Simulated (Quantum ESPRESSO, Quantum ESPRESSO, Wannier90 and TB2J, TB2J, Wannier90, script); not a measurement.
# MnGa: do exchange couplings predict the energies of magnetic orders?

How well do couplings taken about one state of MnGa predict the energy of another order?

Method: PBE, plane waves, collinear spins, in Quantum ESPRESSO, Wannier90 and TB2J.

## (1) Set-up

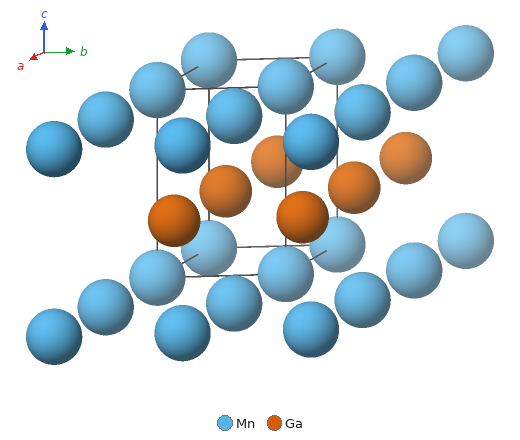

The cell as given, slightly off an axis (manganese blue, gallium orange). 3×2×1 cells are drawn. Some periodic images of atoms are drawn too.

The cell is taken from the Materials Project. The cell comes from a database of computed structures and need not be a phase that has been made.

## (2) Self-consistent run

Isotropic couplings come from the two spin channels of a collinear state, so this run has no spin–orbit coupling. It also sets the energy scale for the windows.

Starting order: parallel moments.

File scf.in:

```
&control
  calculation = 'scf', prefix = 'w', outdir = './tmp', pseudo_dir = './pseudo'
/
&system
  ibrav = 0, nat = 2, ntyp = 2
  ecutwfc = 82
  occupations = 'smearing', smearing = 'fd', degauss = 0.003675
  nbnd = 25
  nspin = 2
  starting_magnetization(1) = 0.350
/
&electrons
  conv_thr = 1e-09, mixing_beta = 0.4, mixing_mode = 'plain', electron_maxstep = 100
/
CELL_PARAMETERS angstrom
 2.74740430 0.00000000 0.00000000
 -1.37370215 2.37932191 0.00000000
 0.00000000 0.00000000 4.11883800
ATOMIC_SPECIES
 Mn 1.0 Mn.upf
 Ga 1.0 Ga.upf
ATOMIC_POSITIONS crystal
 Mn 0.00000000 0.00000000 0.00000000
 Ga 0.33333333 0.66666667 0.50000000
K_POINTS automatic
 9 9 5 0 0 0
```

On the command line:

```bash
OMP_NUM_THREADS=1 mpirun -n 4 pw.x -nk 4 -in scf.in > scf.out
```

Numbers of over 12 decimals in the logs are rounded to 6 here.

The program printed:

```text
[excerpt: banner, timings and solver notes left out]
Program PWSCF v.7.5 starts
     bravais-lattice index     =            0
     lattice parameter (alat)  =       5.1918  a.u.
     unit-cell volume          =     181.6967 (a.u.)^3
     number of atoms/cell      =            2
     number of atomic types    =            2
     number of electrons       =        28.00
     number of Kohn-Sham states=           25
     kinetic-energy cutoff     =      82.0000  Ry
     charge density cutoff     =     328.0000  Ry
     scf convergence threshold =      1.0E-09
     mixing beta               =       0.4000
     number of iterations used =            8  plain     mixing
     Exchange-correlation= PBE
                           (   1   4   3   4   0   0   0)
     celldm(1)=   5.191842  celldm(2)=   0.000000  celldm(3)=   0.000000
     celldm(4)=   0.000000  celldm(5)=   0.000000  celldm(6)=   0.000000
     crystal axes: (cart. coord. in units of alat)
               a(1) = (   1.000000   0.000000   0.000000 )
               a(2) = (  -0.500000   0.866025   0.000000 )
               a(3) = (   0.000000   0.000000   1.499174 )
     reciprocal axes: (cart. coord. in units 2 pi/alat)
               b(1) = (  1.000000  0.577350 -0.000000 )
               b(2) = (  0.000000  1.154701  0.000000 )
               b(3) = (  0.000000 -0.000000  0.667034 )
     PseudoPot. # 1 for Mn read from file:
     ./pseudo/Mn.upf
     Pseudo is Norm-conserving + core correction, Zval = 15.0
     Generated using ONCVPSP code by D. R. Hamann
     PseudoPot. # 2 for Ga read from file:
     ./pseudo/Ga.upf
     Pseudo is Norm-conserving + core correction, Zval = 13.0
     Generated using ONCVPSP code by D. R. Hamann
     atomic species   valence    mass     pseudopotential
     Mn               15.00     1.00000     Mn( 1.00)
     Ga               13.00     1.00000     Ga( 1.00)
     Starting magnetic structure
     atomic species   magnetization
     Mn              0.350
     Ga              0.000
     12 Sym. Ops. (no inversion) found
   Cartesian axes
     site n.     atom                  positions (alat units)
         1        Mn     tau(   1) = (   0.0000000   0.0000000   0.0000000  )
         2        Ga     tau(   2) = (  -0.0000000   0.5773503   0.7495872  )
     number of k points=    36  Fermi-Dirac smearing, width (Ry)=  0.0037
[... cut ...]
          k = 0.2222 0.5132 0.2668 (  2277 PWs)   bands (ev):
   -61.7899 -30.6014 -30.5196 -30.4186   1.0598   1.1235   1.2443   1.2967
     1.3849  11.2278  13.6746  14.2440  15.2840  15.6992  16.9807  18.8185
    19.8139  20.4788  22.4949  24.7829  30.5730  33.3342  35.4894  36.3681
    37.7597
          k = 0.3333 0.5774 0.0000 (  2262 PWs)   bands (ev):
   -61.7882 -30.5699 -30.5676 -30.4156   1.1691   1.1863   1.1943   1.2106
     1.3340  12.5064  13.2254  13.5233  15.0343  16.0043  17.5100  17.7431
    18.9929  24.3942  24.9333  25.4463  26.1192  27.5097  28.7850  40.5904
    41.1230
          k = 0.3333 0.5774 0.1334 (  2259 PWs)   bands (ev):
   -61.7882 -30.5698 -30.5676 -30.4160   1.1737   1.1782   1.1968   1.2114
     1.3400  12.5524  13.4901  13.6189  14.7709  15.7200  18.0906  18.2018
    18.4282  22.7007  23.7163  23.7958  28.4082  29.7768  31.1614  40.8298
    41.0967
          k = 0.3333 0.5774 0.2668 (  2277 PWs)   bands (ev):
   -61.7882 -30.5696 -30.5676 -30.4166   1.1670   1.1810   1.1989   1.2126
     1.3496  12.6451  13.4324  14.3939  14.6168  15.4374  17.0536  19.0754
    19.2185  20.9326  22.1213  22.8280  31.7017  33.4111  35.0997  37.3497
    37.9743
     the Fermi energy is    15.9082 ev
!    total energy              =    -370.78389259 Ry
     estimated scf accuracy    <          6.3E-10 Ry
     smearing contrib. (-TS)   =      -0.00105344 Ry
     internal energy E=F+TS    =    -370.78283915 Ry
     The total energy is F=E-TS. E is the sum of the following terms:
     one-electron contribution =    -126.72570416 Ry
     hartree contribution      =      86.65407552 Ry
     xc contribution           =     -78.54127415 Ry
     ewald contribution        =    -252.16993636 Ry
     total magnetization       =     2.10 Bohr mag/cell
     absolute magnetization    =     2.44 Bohr mag/cell
     convergence has been achieved in  17 iterations
     XML data file, charge density, pseudopotentials, collected wavefunctions
     Called by init_run:
     Called by electrons:
     Called by c_bands:
     Called by *egterg:
     Called by h_psi:
                                        0.00s GPU  (     999 calls)
     General routines
     Parallel routines
=------------------------------------------------------------------------------=
   JOB DONE.
=------------------------------------------------------------------------------=
=------------------------------------------------------------------------------=
   JOB DONE.
=------------------------------------------------------------------------------=
```

Run time: 19 s. Hardware: 4 MPI ranks of Arm Neoverse V2, shared host.

Numbers from this step:

```
Fermi energy           : 15.91 eV
magnetization          : 2.1 μB
absolute magnetization : 2.44 μB
```

Spin moment in the sphere by atom:

| atom | spin moment in the sphere (μB) |
| --- | --- |
| Mn1 | 2.21 |
| Ga2 | -0.09 |

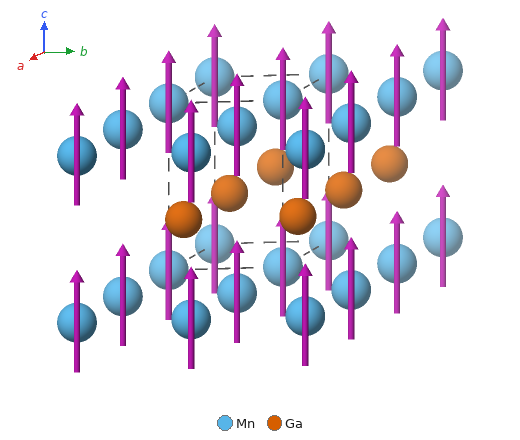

Spin moment in the sphere as arrows, the longest 2.21 μB. Up and down stand for the sign. Arrows give size and sign along the axis of quantisation, drawn up and down the page. 3×2×1 cells are drawn. Some periodic images of atoms are drawn too.

The run ends ferromagnetic, in the typed pattern.

## (3) Non-self-consistent run

This interface needs every point of a uniform mesh, without symmetry, and many empty states for the outer window.

File nscf.in:

```
&control
  calculation = 'nscf', prefix = 'w', outdir = './tmp', pseudo_dir = './pseudo', verbosity = 'low'
/
&system
  ibrav = 0, nat = 2, ntyp = 2
  ecutwfc = 82
  occupations = 'smearing', smearing = 'fd', degauss = 0.003675
  nbnd = 37
  nspin = 2
  starting_magnetization(1) = 0.350
  nosym = .true., noinv = .true.
/
&electrons
  conv_thr = 1e-09, mixing_beta = 0.4, mixing_mode = 'plain', electron_maxstep = 100, diago_full_acc = .true.
/
CELL_PARAMETERS angstrom
 2.74740430 0.00000000 0.00000000
 -1.37370215 2.37932191 0.00000000
 0.00000000 0.00000000 4.11883800
ATOMIC_SPECIES
 Mn 1.0 Mn.upf
 Ga 1.0 Ga.upf
ATOMIC_POSITIONS crystal
 Mn 0.00000000 0.00000000 0.00000000
 Ga 0.33333333 0.66666667 0.50000000
K_POINTS crystal
144
 0.0000000000 0.0000000000 0.0000000000 0.00694444
 0.0000000000 0.0000000000 0.2500000000 0.00694444
 0.0000000000 0.0000000000 0.5000000000 0.00694444
 ... (the rest of the uniform mesh)
```

On the command line:

```bash
OMP_NUM_THREADS=1 mpirun -n 4 pw.x -nk 4 -in nscf.in > nscf.out
```

The program printed:

```text
[excerpt: banner, timings and solver notes left out]
[banner, memory and clock lines left out]
     bravais-lattice index     =            0
     lattice parameter (alat)  =       5.1918  a.u.
     unit-cell volume          =     181.6967 (a.u.)^3
     number of atoms/cell      =            2
     number of atomic types    =            2
     number of electrons       =        28.00
     number of Kohn-Sham states=           37
     kinetic-energy cutoff     =      82.0000  Ry
     charge density cutoff     =     328.0000  Ry
[...]
new r_m :   0.3903 (alat units)  2.0263 (a.u.) for type    2
     The potential is recalculated from file :
     ./tmp/w.save/charge-density
     Starting wfcs are   19 randomized atomic wfcs +   18 random wfcs
     Band Structure Calculation
     End of band structure calculation
     Number of k-points >= 100: set verbosity='high' to print the bands.
     the Fermi energy is    15.9706 ev
     (compare with:    15.9082 eV, computed in scf)
     XML data file, pseudopotentials, collected wavefunctions
                                        0.00s GPU  (    2534 calls)
                                        0.00s GPU  (    2534 calls)
```

It took 50 s on 4 MPI ranks.

## (4) The interface to Wannier90, spin up

Overlaps and projections are written for Wannier90; the same call with spin_component = 'down' serves the other channel.

File pw2wan.in:

```
&inputpp
  outdir = './tmp', prefix = 'w', seedname = 'w_up'
  write_mmn = .true., write_amn = .true., spin_component = 'up'
/
```

On the command line:

```bash
OMP_NUM_THREADS=1 mpirun -n 4 pw2wannier90.x -in pw2wan.in > pw2wannier90_up.out
```

The program printed:

```text
[excerpt: banner, timings and solver notes left out]
[banner, memory and clock lines left out]
     Reading nscf_save data
     ./tmp/w.save/
     IMPORTANT: XC functional enforced from input :
     Exchange-correlation= PBE
                           (   1   4   3   4   0   0   0)
     Any further DFT definition will be discarded
     Please, verify this is what you really want
     Reading collected, re-writing distributed wavefunctions
      Spin CASE ( up )
  Wannier mode is: standalone
  -----------------
  *** Reading nnkp
  -----------------
[...]
[... cut ...]
   -0.000005    0.577353    0.749587  1  2  1    1.000000
   -0.000005    0.577353    0.749587  1  3  1    1.000000
  Reading data about k-point neighbours
  All neighbours are found
  Opening pp-files
  *** Compute  A projections
  Number of local k points =      288
  AMN calculated
  ---------------
  *** Compute  M
  ---------------
  Number of local k points =      288
  MMN calculated
  *** Orbital terms are not computed
  *** SHC terms are not computed
  ----------------
  *** Write bands
  ----------------
  *** Plot info is not printed
  *** Parity info is not printed
  ------------
  *** Stop pp
  ------------
     Internal routines:
     Internal routines:
```

Run time: 13 s. Hardware: 4 MPI ranks.

## (5) Another try

This run tests a mistake that is easy to make.

File w_up.win:

```
num_wann = 13
num_bands = 28
exclude_bands = 1-9
dis_win_max = 53.14
dis_froz_max = 18.91
dis_num_iter = 200
dis_conv_tol = 1e-7
dis_mix_ratio = 0.8
num_iter = 0
conv_tol = 1e-6
conv_window = 4
num_print_cycles = 50
guiding_centres = true
write_hr = true
write_xyz = true
spinor = true
begin projections
f=0.000000,0.000000,0.000000:s;p;d
f=0.333333,0.666667,0.500000:s;p
end projections
begin unit_cell_cart
ang
 2.74740430 0.00000000 0.00000000
 -1.37370215 2.37932191 0.00000000
 0.00000000 0.00000000 4.11883800
end unit_cell_cart
begin atoms_frac
Mn 0.00000000 0.00000000 0.00000000
Ga 0.33333333 0.66666667 0.50000000
end atoms_frac
mp_grid = 6 6 4
begin kpoints
 0.0000000000 0.0000000000 0.0000000000
 0.0000000000 0.0000000000 0.2500000000
 0.0000000000 0.0000000000 0.5000000000
 ... (the rest of the uniform mesh)
end kpoints
```

On the command line:

```bash
OMP_NUM_THREADS=1 wannier90.x w_up > wannier90_bad.out
```

The program printed:

```text
[excerpt: banners, tables of k-points and intermediate centres left out]
The following section of file w_up.win contained unrecognised keywords
 spinor = true
 Exiting.......
 Unrecognised keyword(s) in input file, see also output file
 (rank: 0)
```

The run ended with an error.

The program's message: “Unrecognised keyword(s) in input file, see also output file”

A key was misspelt on purpose.

Wannier90 stops at any keyword that it doesn't know. The line has to be spelt as in its list of keywords or removed.

## (6) Wannier90, spin up

The subspace is chosen for smoothness across the zone with the frozen states kept; with no localisation steps the functions are the projections of the trial orbitals on that subspace.

w_up.win: that of step 5 with these lines changed.

```diff
@@ -15,3 +15,2 @@
 write_xyz = true
-spinor = true
 begin projections
```

On the command line:

```bash
OMP_NUM_THREADS=1 mpirun -n 4 wannier90.x w_up > wannier90_up.out
```

The program printed:

```text
[excerpt: banners, tables of k-points and intermediate centres left out]
                                    SYSTEM
                                    ------
                              Lattice Vectors (Ang)
                    a_1     2.747404   0.000000   0.000000
                    a_2    -1.373702   2.379322   0.000000
                    a_3     0.000000   0.000000   4.118838
                   Unit Cell Volume:      26.92468  (Ang^3)
                        Reciprocal-Space Vectors (Ang^-1)
                    b_1     2.286953   1.320373  -0.000000
[...]
 All done: wannier90 exiting
```

Wannier90's subspace iteration was stopped at its cap, which is common practice; the check of the interpolation is the first test of the model.

This step gave:

```
gauge-invariant spread : 9.978 Å²
diagonal spread        : 0.01980 Å²
off-diagonal spread    : 7.367 Å²
total spread           : 17.36 Å²
```

Interpolated by postw90 (geninterp) along a path through the zone, the model misses the run's bands near the Fermi energy by 14 meV r.m.s. (105 meV at most).

## (7) Wannier90, spin down

w_dn.win is the same file as w_up.win; the overlaps are those of the other spin channel.

On the command line:

```bash
OMP_NUM_THREADS=1 mpirun -n 4 wannier90.x w_dn > wannier90_dn.out
```

The program printed:

```text
[excerpt: banners, tables of k-points and intermediate centres left out]
                                    SYSTEM
                                    ------
                              Lattice Vectors (Ang)
                    a_1     2.747404   0.000000   0.000000
                    a_2    -1.373702   2.379322   0.000000
                    a_3     0.000000   0.000000   4.118838
                   Unit Cell Volume:      26.92468  (Ang^3)
                        Reciprocal-Space Vectors (Ang^-1)
                    b_1     2.286953   1.320373  -0.000000
[...]
 All done: wannier90 exiting
```

Wannier90's subspace iteration was stopped at its cap, which is common practice; the check of the interpolation is the first test of the model.

This step gave:

* gauge-invariant spread: 10.18 Å²
* diagonal spread: 0.01486 Å²
* off-diagonal spread: 7.516 Å²
* total spread: 17.71 Å²

Interpolated by postw90 (geninterp) along a path through the zone, the model misses the run's bands near the Fermi energy by 6.1 meV r.m.s. (42 meV at most).

## (8) Couplings by TB2J, mesh 9×9×7

TB2J builds Green's functions from the two spin models and rotates the on-site exchange splitting of each magnetic atom.

On the command line:

```bash
OMP_NUM_THREADS=1 wann2J.py --posfile POSCAR --efermi 15.9082 --kmesh 9 9 7 --elements Mn --prefix_up w_up --prefix_down w_dn --emin -12.5 --nz 60 --rcut 8 --np 1 --output_path TB2J_results > tb2j.out
```

The program printed:

```text
TB2J version 0.9.22
Copyright (C) 2018-2026  TB2J group.
This software is distributed with the 2-Clause BSD License, without any warranty. For more details, see the LICENSE file delivered with this software.
Reading atomic structure from file ./POSCAR.
Reading Wannier90 hamiltonian: spin up.
Reading Wannier90 hamiltonian: spin down.
Starting to calculate exchange.
Using CPU for calculation.
starting to prepare eigenvalues and eigenvectors for 567 k-points...
Finished preparing eigenvalues and eigenvectors.
starting to prepare eigenvalues and eigenvectors for 567 k-points...
Finished preparing eigenvalues and eigenvectors.
A gap is found at -12.117429, set emin to it.
Green's function Calculation started.
All calculation finished. The results are in TB2J_results directory.
```

The first shells (meV; mean, least and largest); the sums below use all pairs:

| pair | distance (Å) | pairs | mean | least | largest |
| --- | --- | --- | --- | --- | --- |
| Mn-Mn | 2.747 | 6 | -12.3 | -12.3 | -12.2 |
| Mn-Mn | 4.119 | 2 | 5.82 | 5.82 | 5.82 |
| Mn-Mn | 4.759 | 6 | 3.44 | 3.43 | 3.48 |
| Mn-Mn | 4.951 | 12 | -2.05 | -2.07 | -2.02 |
| Mn-Mn | 5.495 | 6 | -5.85 | -5.94 | -5.80 |
| Mn-Mn | 6.294 | 12 | 1.48 | 1.45 | 1.51 |
| Mn-Mn | 6.867 | 12 | -1.41 | -1.41 | -1.41 |

A run on the coarser mesh 7×7×5 gave -8.93 meV for the first shell, so the couplings aren't converged in the mesh.

[end of part 1 of 2]

[Logs and program files are shortened in this print: banners, set-up blocks, solver, clock and traceback lines can be left out without a mark of their own.]

[Logs are printed without paths, hosts, clocks, repeated set-up lines and the standing remarks that a program may print on its own settings, such as how far it seeks lower states.]

[Hosts, paths, dates, database ids (printed as entryN), source tags and the programs' standing remarks are cut or masked in the printed files.]

[Where a cell is said to come from a database of computed structures, the database is the Materials Project.]

[Lattice constants of own cells that a recipe calls measured were typed without a cited source.]
